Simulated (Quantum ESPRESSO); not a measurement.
**How biaxial strain moves the moments of NiS**

How does biaxial strain change the magnetic state of NiS?

Method: PBE with U = 6 eV on Ni d (ortho-atomic projectors); plane waves with GBRV 1.5 PBE potentials, no spin-orbit coupling, in Quantum ESPRESSO 7.5.

The database entry behind the starting cell differs from later determinations by our own check (about 0.4 % short), so it need not match the best structure at ambient conditions.

## Step 1: The starting structure

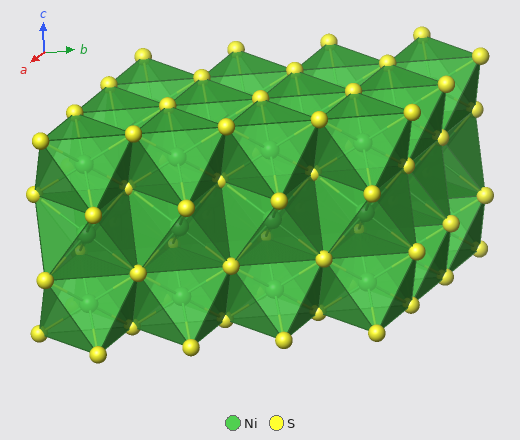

The cell as given, slightly off an axis (nickel green, sulfur yellow). 2×3×1 cells are drawn. Some periodic images of atoms are drawn too.

The cell comes from the Crystallography Open Database.

## Step 2: Biaxial 0.96, ferro ++

Lengths in the Cartesian xy plane scale by the factor; z is kept. Atoms keep their fractional places. Seeded atoms are those given a starting moment.

pw.in reads:

```
&CONTROL
  calculation = 'scf'
  prefix = 'pwscf'
  outdir = './tmp'
  pseudo_dir = './pseudo'
  disk_io = 'nowf'
  tprnfor = .true.
  tstress = .true.
/
&SYSTEM
  ibrav = 0
  nat = 4
  ntyp = 2
  ecutwfc = 40
  ecutrho = 280
  nbnd = 35
  occupations = 'smearing'
  smearing = 'fd'
  degauss = 0.00367493
  nspin = 2
  starting_magnetization(1) = 0.1111
  starting_magnetization(2) = 0
/
&ELECTRONS
  conv_thr = 8d-09
  electron_maxstep = 150
  mixing_beta = 0.3
/
ATOMIC_SPECIES
Ni     58.6934 ni_pbe_v1.4.uspp.F.UPF
S      32.0600 s_pbe_v1.4.uspp.F.UPF
CELL_PARAMETERS bohr
   6.2134194978    0.0000000000    0.0000000000
  -3.1067097489    5.3809791295    0.0000000000
   0.0000000000    0.0000000000   10.0911375055
ATOMIC_POSITIONS crystal
Ni      0.0000000000    0.0000000000    0.0000000000
Ni      0.0000000000    0.0000000000    0.5000000000
S       0.3333333333    0.6666666667    0.2500000000
S       0.6666666667    0.3333333333    0.7500000000
K_POINTS automatic
8 8 4 0 0 0
HUBBARD {ortho-atomic}
U Ni-3d 6.0000
```

Run with:

```console
> OMP_NUM_THREADS=1 mpirun -n 2 pw.x -nk 2 -in pw.in > pw.out
```

What it wrote:

```text
Program PWSCF v.7.5 starts

     Message from routine setup:
     using ibrav=0 with symmetry is DISCOURAGED, use correct ibrav instead

     K-points division:     npool     =       2
     Subspace diagonalization in iterative solution of the eigenvalue problem:

     bravais-lattice index     =            0
     lattice parameter (alat)  =       6.2134  a.u.
     unit-cell volume          =     337.3899 (a.u.)^3
     number of atoms/cell      =            4
     number of atomic types    =            2
     number of electrons       =        48.00
     number of Kohn-Sham states=           35
     kinetic-energy cutoff     =      40.0000  Ry
     charge density cutoff     =     280.0000  Ry
     scf convergence threshold =      8.0E-09
     mixing beta               =       0.3000
     number of iterations used =            8  plain     mixing
     Exchange-correlation=  SLA  PW   PBX  PBC
                           (   1   4   3   4   0   0   0)
     Hubbard projectors: ortho-atomic
     Hubbard parameters of DFT+U (Dudarev formulation) in eV:
     U(Ni-3d) =  6.0000

     Internal variables: lda_plus_u =T, lda_plus_u_kind = 0

     Internal variables: orbital_resolved =F, hub_pot_fix =F, apply_U = F

     celldm(1)=   6.213419  celldm(2)=   0.000000  celldm(3)=   0.000000
     celldm(4)=   0.000000  celldm(5)=   0.000000  celldm(6)=   0.000000

     crystal axes: (cart. coord. in units of alat)
               a(1) = (   1.000000   0.000000   0.000000 )
               a(2) = (  -0.500000   0.866025   0.000000 )
               a(3) = (   0.000000   0.000000   1.624088 )

     reciprocal axes: (cart. coord. in units 2 pi/alat)
               b(1) = (  1.000000  0.577350 -0.000000 )
               b(2) = (  0.000000  1.154701  0.000000 )
               b(3) = (  0.000000 -0.000000  0.615730 )

     PseudoPot. # 1 for Ni read from file:
     ni_pbe_v1.4.uspp.F.UPF
     Pseudo is Ultrasoft + core correction, Zval = 18.0

     PseudoPot. # 2 for S  read from file:
     s_pbe_v1.4.uspp.F.UPF
     Pseudo is Ultrasoft + core correction, Zval =  6.0

     atomic species   valence    mass     pseudopotential
     Ni               18.00    58.69340     Ni( 1.00)
     S                 6.00    32.06000     S ( 1.00)

     Starting magnetic structure
     atomic species   magnetization
     Ni              0.111
     S               0.000

     24 Sym. Ops., with inversion, found (12 have fractional translation)

   Cartesian axes

     site n.     atom                  positions (alat units)
         1        Ni     tau(   1) = (   0.0000000   0.0000000   0.0000000  )
         2        Ni     tau(   2) = (   0.0000000   0.0000000   0.8120438  )
         3        S      tau(   3) = (  -0.0000000   0.5773503   0.4060219  )
         4        S      tau(   4) = (   0.5000000   0.2886751   1.2180657  )

     number of k points=    30  Fermi-Dirac smearing, width (Ry)=  0.0037
                       cart. coord. in units 2pi/alat
        k(    1) = (   0.0000000   0.0000000   0.0000000), wk =   0.0039062
        k(    2) = (   0.0000000   0.0000000   0.1539326), wk =   0.0078125
        k(    3) = (   0.0000000   0.0000000  -0.3078652), wk =   0.0039062
        k(    4) = (   0.0000000   0.1443376   0.0000000), wk =   0.0234375
        k(    5) = (   0.0000000   0.1443376   0.1539326), wk =   0.0468750
        [... 25 further k-points ...]

     Dense  grid:    26741 G-vectors     FFT dimensions: (  36,  36,  54)

     Smooth grid:    11585 G-vectors     FFT dimensions: (  25,  25,  48)

     Check: negative core charge=   -0.000010
     Generating pointlists ...
     new r_m :   0.2912 (alat units)  1.8091 (a.u.) for type    1
     new r_m :   0.2912 (alat units)  1.8091 (a.u.) for type    2

     Initial potential from superposition of free atoms

     starting charge      43.9999, renormalised to      48.0000

     STARTING HUBBARD OCCUPATIONS:

     =================== HUBBARD OCCUPATIONS ===================
     ------------------------ ATOM    1 ------------------------
     Tr[ns(  1)] (up, down, total) =   5.00000  3.00000  8.00000
     Atomic magnetic moment for atom   1 =   2.00000
     [... lines left out ...]
     ------------------------ ATOM    2 ------------------------
     Tr[ns(  2)] (up, down, total) =   5.00000  3.00000  8.00000
     Atomic magnetic moment for atom   2 =   2.00000
     [... lines left out ...]
     Number of occupied Hubbard levels =   16.0000

     Atomic wfc used for Hubbard projectors are orthogonalized

     Starting wfcs are   34 randomized atomic wfcs +    1 random wfcs

     Self-consistent Calculation

     iteration #  1     ecut=    40.00 Ry     beta= 0.30
     Davidson diagonalization with overlap
     ethr =  1.00E-02,  avg # of iterations =  6.2

     =================== HUBBARD OCCUPATIONS ===================
     ------------------------ ATOM    1 ------------------------
     Tr[ns(  1)] (up, down, total) =   1.44755  0.66525  2.11280
     Atomic magnetic moment for atom   1 =   0.78230
     [... lines left out ...]
     ------------------------ ATOM    2 ------------------------
     Tr[ns(  2)] (up, down, total) =   1.44755  0.66525  2.11280
     Atomic magnetic moment for atom   2 =   0.78230
     [... lines left out ...]
     Number of occupied Hubbard levels =    4.2256

     total energy              =    -706.85361760 Ry
     estimated scf accuracy    <      87.99082302 Ry

     total magnetization       =     1.34 Bohr mag/cell
     absolute magnetization    =     1.82 Bohr mag/cell

     iteration #  2     ecut=    40.00 Ry     beta= 0.30
     Davidson diagonalization with overlap
     ethr =  1.00E-02,  avg # of iterations =  3.0

     total energy              =    -732.15179195 Ry
     estimated scf accuracy    <      31.25044346 Ry

     total magnetization       =     0.10 Bohr mag/cell
     absolute magnetization    =     0.15 Bohr mag/cell

     [... further iterations left out ...]

     iteration # 46     ecut=    40.00 Ry     beta= 0.30
     Davidson diagonalization with overlap
     ethr =  1.89E-11,  avg # of iterations =  2.0

     total energy              =    -734.41217917 Ry
     estimated scf accuracy    <          9.9E-09 Ry

     total magnetization       =     3.62 Bohr mag/cell
     absolute magnetization    =     3.63 Bohr mag/cell

     iteration # 47     ecut=    40.00 Ry     beta= 0.30
     Davidson diagonalization with overlap
     ethr =  1.89E-11,  avg # of iterations =  2.2

     Magnetic moment per site  (integrated on atomic sphere of radius R)
     atom   1 (R=0.291)  charge= 16.2806  magn=  1.4333
     atom   2 (R=0.291)  charge= 16.2806  magn=  1.4333
     atom   3 (R=0.291)  charge=  4.0168  magn=  0.2522
     atom   4 (R=0.291)  charge=  4.0168  magn=  0.2522

     End of self-consistent calculation

     =================== HUBBARD OCCUPATIONS ===================
     ------------------------ ATOM    1 ------------------------
     Tr[ns(  1)] (up, down, total) =   4.92146  3.53292  8.45438
     Atomic magnetic moment for atom   1 =   1.38854
     [... lines left out ...]
     ------------------------ ATOM    2 ------------------------
     Tr[ns(  2)] (up, down, total) =   4.92146  3.53292  8.45438
     Atomic magnetic moment for atom   2 =   1.38854
     [... lines left out ...]
     Number of occupied Hubbard levels =   16.9088

     [... lines left out ...]
     the Fermi energy is    14.3585 ev

!    total energy              =    -734.41217919 Ry
     estimated scf accuracy    <          1.9E-09 Ry
     smearing contrib. (-TS)   =      -0.00071194 Ry
     internal energy E=F+TS    =    -734.41146725 Ry

     The total energy is F=E-TS. E is the sum of the following terms:
     one-electron contribution =    -496.50676395 Ry
     hartree contribution      =     275.44297910 Ry
     xc contribution           =     -88.59640744 Ry
     ewald contribution        =    -425.00554669 Ry
     Hubbard energy            =       0.25427173 Ry

     total magnetization       =     3.62 Bohr mag/cell
     absolute magnetization    =     3.63 Bohr mag/cell

     convergence has been achieved in  47 iterations

     Forces acting on atoms (cartesian axes, Ry/au):

     atom    1 type  1   force =     0.00000000   -0.00000000   -0.00000000
     atom    2 type  1   force =     0.00000000    0.00000000    0.00000000
     atom    3 type  2   force =     0.00000000    0.00000000    0.00000000
     atom    4 type  2   force =     0.00000000    0.00000000    0.00000000

     Total force =     0.000000     Total SCF correction =     0.000000

     Computing stress (Cartesian axis) and pressure

          total   stress  (Ry/bohr**3)                   (kbar)     P=      294.73
   0.00195242   0.00000000   0.00000000          287.21        0.00        0.00
   0.00000000   0.00195242   0.00000000            0.00      287.21        0.00
   0.00000000   0.00000000   0.00210579            0.00        0.00      309.77

=------------------------------------------------------------------------------=
   JOB DONE.
=------------------------------------------------------------------------------=
```

It took 89 s on 2 MPI ranks of Intel Xeon Platinum 8488C (Sapphire Rapids), shared host; peak memory 0.29 GiB; 3 min of CPU time.

Spin moment in the atom's sphere by atom:

```
atom  spin moment in the atom's sphere (μB)
 Ni1                                   1.43
 Ni2                                   1.43
  S3                                   0.25
  S4                                   0.25
```

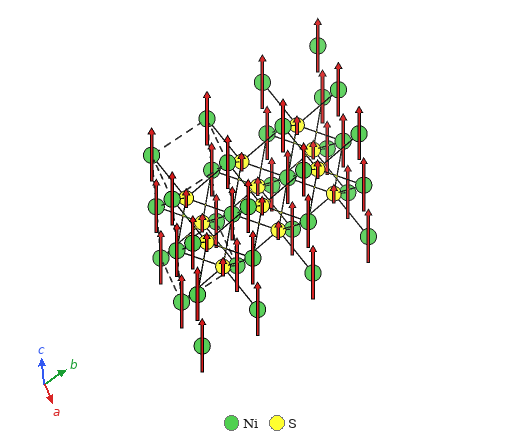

Spin moment in the atom's sphere as arrows, the longest 1.43 μB. Up and down stand for the sign. Arrows give size and sign along the axis of quantisation, drawn up and down the page. Each arrow also spans its atom, so small moments look longer than they are. Bonds to atoms that aren't drawn are left out. 2×3×1 cells are drawn. Some periodic images of atoms are drawn too.

This step gave:

```
smearing term TS       : 0.009686 eV
pressure               : 29.47 GPa
magnetization          : 3.618 μB
absolute magnetization : 3.633 μB
final state            : ferromagnetic
```

## Step 3: Biaxial 0.96, antiferro +-

pw.in reads:

```
&CONTROL
  calculation = 'scf'
  prefix = 'pwscf'
  outdir = './tmp'
  pseudo_dir = './pseudo'
  disk_io = 'nowf'
  tprnfor = .true.
  tstress = .true.
/
&SYSTEM
  ibrav = 0
  nat = 4
  ntyp = 3
  ecutwfc = 40
  ecutrho = 280
  nbnd = 33
  occupations = 'smearing'
  smearing = 'fd'
  degauss = 0.00367493
  nspin = 2
  starting_magnetization(1) = 0.1111
  starting_magnetization(2) = -0.1111
  starting_magnetization(3) = 0
/
&ELECTRONS
  conv_thr = 8d-09
  electron_maxstep = 150
  mixing_beta = 0.3
/
ATOMIC_SPECIES
Ni1    58.6934 ni_pbe_v1.4.uspp.F.UPF
Ni2    58.6934 ni_pbe_v1.4.uspp.F.UPF
S      32.0600 s_pbe_v1.4.uspp.F.UPF
CELL_PARAMETERS bohr
   6.2134194978    0.0000000000    0.0000000000
  -3.1067097489    5.3809791295    0.0000000000
   0.0000000000    0.0000000000   10.0911375055
ATOMIC_POSITIONS crystal
Ni1     0.0000000000    0.0000000000    0.0000000000
Ni2     0.0000000000    0.0000000000    0.5000000000
S       0.3333333333    0.6666666667    0.2500000000
S       0.6666666667    0.3333333333    0.7500000000
K_POINTS automatic
8 8 4 0 0 0
HUBBARD {ortho-atomic}
U Ni1-3d 6.0000
U Ni2-3d 6.0000
```

What it wrote:

```text
     [... lines left out ...]
Program PWSCF v.7.5 starts
     [... lines left out ...]
     number of atoms/cell      =            4
     [... lines left out ...]
     number of electrons       =        48.00
     number of Kohn-Sham states=           33
     kinetic-energy cutoff     =      40.0000  Ry
     charge density cutoff     =     280.0000  Ry
     scf convergence threshold =      8.0E-09
     [... lines left out ...]
     12 Sym. Ops., with inversion, found
     [... lines left out ...]
     number of k points=    35  Fermi-Dirac smearing, width (Ry)=  0.0037
     [... lines left out ...]
     iteration # 22     ecut=    40.00 Ry     beta= 0.30
     [... lines left out ...]
     Magnetic moment per site  (integrated on atomic sphere of radius R)
     atom   1 (R=0.291)  charge= 16.3069  magn=  1.2881
     atom   2 (R=0.291)  charge= 16.3069  magn= -1.2880
     atom   3 (R=0.291)  charge=  4.0027  magn= -0.0000
     atom   4 (R=0.291)  charge=  4.0027  magn= -0.0000
     [... lines left out ...]
     Tr[ns(  1)] (up, down, total) =   4.90107  3.61039  8.51146
     [... lines left out ...]
     Tr[ns(  2)] (up, down, total) =   3.61042  4.90107  8.51149
     [... lines left out ...]
     the Fermi energy is    14.6933 ev
!    total energy              =    -734.45802780 Ry
     estimated scf accuracy    <          6.7E-09 Ry
     smearing contrib. (-TS)   =      -0.00000051 Ry
     [... lines left out ...]
     total magnetization       =     0.00 Bohr mag/cell
     absolute magnetization    =     2.98 Bohr mag/cell
     convergence has been achieved in  22 iterations
     [... lines left out ...]
     Total force =     0.000004     Total SCF correction =     0.000022
     [... lines left out ...]
          total   stress  (Ry/bohr**3)                   (kbar)     P=      253.58
     [... lines left out ...]
```

It took 52 s on 2 MPI ranks; peak memory 0.3 GiB; 1.7 min of CPU time.

Spin moment in the atom's sphere by atom:

```
atom  spin moment in the atom's sphere (μB)
 Ni1                                   1.29
 Ni2                                  -1.29
  S3                                   0.00
  S4                                   0.00
```

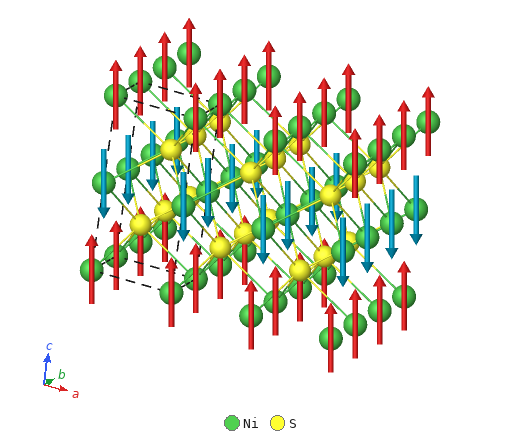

Spin moment in the atom's sphere as arrows, the longest 1.29 μB. Up and down stand for the sign. Arrows give size and sign along the axis of quantisation, drawn up and down the page. The two directions have two colours. Bonds to atoms that aren't drawn are left out. 3×3×1 cells are drawn. Some periodic images of atoms are drawn too.

Numbers from this step:

* smearing term TS: 6.98e-6 eV
* pressure: 25.36 GPa
* magnetization: 0 μB
* absolute magnetization: 2.975 μB
* final state: antiferromagnetic

## Step 4: Biaxial 0.96, no spin polarisation

pw.in reads:

```
&CONTROL
  calculation = 'scf'
  prefix = 'pwscf'
  outdir = './tmp'
  pseudo_dir = './pseudo'
  disk_io = 'nowf'
  tprnfor = .true.
  tstress = .true.
/
&SYSTEM
  ibrav = 0
  nat = 4
  ntyp = 2
  ecutwfc = 40
  ecutrho = 280
  nbnd = 33
  occupations = 'smearing'
  smearing = 'fd'
  degauss = 0.00367493
/
&ELECTRONS
  conv_thr = 8d-09
  electron_maxstep = 150
  mixing_beta = 0.3
/
ATOMIC_SPECIES
Ni     58.6934 ni_pbe_v1.4.uspp.F.UPF
S      32.0600 s_pbe_v1.4.uspp.F.UPF
CELL_PARAMETERS bohr
   6.2134194978    0.0000000000    0.0000000000
  -3.1067097489    5.3809791295    0.0000000000
   0.0000000000    0.0000000000   10.0911375055
ATOMIC_POSITIONS crystal
Ni      0.0000000000    0.0000000000    0.0000000000
Ni      0.0000000000    0.0000000000    0.5000000000
S       0.3333333333    0.6666666667    0.2500000000
S       0.6666666667    0.3333333333    0.7500000000
K_POINTS automatic
8 8 4 0 0 0
HUBBARD {ortho-atomic}
U Ni-3d 6.0000
```

What it wrote:

```text
     [... lines left out ...]
Program PWSCF v.7.5 starts
     [... lines left out ...]
     number of atoms/cell      =            4
     [... lines left out ...]
     number of electrons       =        48.00
     number of Kohn-Sham states=           33
     kinetic-energy cutoff     =      40.0000  Ry
     charge density cutoff     =     280.0000  Ry
     scf convergence threshold =      8.0E-09
     [... lines left out ...]
     24 Sym. Ops., with inversion, found (12 have fractional translation)
     [... lines left out ...]
     number of k points=    30  Fermi-Dirac smearing, width (Ry)=  0.0037
     [... lines left out ...]
     iteration # 16     ecut=    40.00 Ry     beta= 0.30
     [... lines left out ...]
     Tr[ns(  1)] =   8.80406
     [... lines left out ...]
     Tr[ns(  2)] =   8.80406
     [... lines left out ...]
     the Fermi energy is    14.1632 ev
!    total energy              =    -734.37495321 Ry
     estimated scf accuracy    <          5.6E-09 Ry
     smearing contrib. (-TS)   =      -0.00130781 Ry
     [... lines left out ...]
     convergence has been achieved in  16 iterations
     [... lines left out ...]
     Total force =     0.000000     Total SCF correction =     0.000000
     [... lines left out ...]
          total   stress  (Ry/bohr**3)                   (kbar)     P=       89.90
     [... lines left out ...]
```

Elapsed: 20 s, on 2 MPI ranks; peak memory 0.24 GiB.

Read from the output:

- smearing term TS: 0.01779 eV
- pressure: 8.99 GPa
- final state: non-magnetic (no spin polarisation)

(Part 1 of 2 ends here.)

[Logs and program files are shortened in this print: banners, set-up blocks, solver, clock and traceback lines can be left out without a mark of their own.]

[Logs are printed without paths, hosts, clocks, repeated set-up lines and the standing remarks that a program may print on its own settings, such as how far it seeks lower states.]

[Hosts, paths, dates, database ids (printed as entryN), source tags and the programs' standing remarks are cut or masked in the printed files.]

[Where a cell is said to come from a database of computed structures, the database is the Materials Project.]
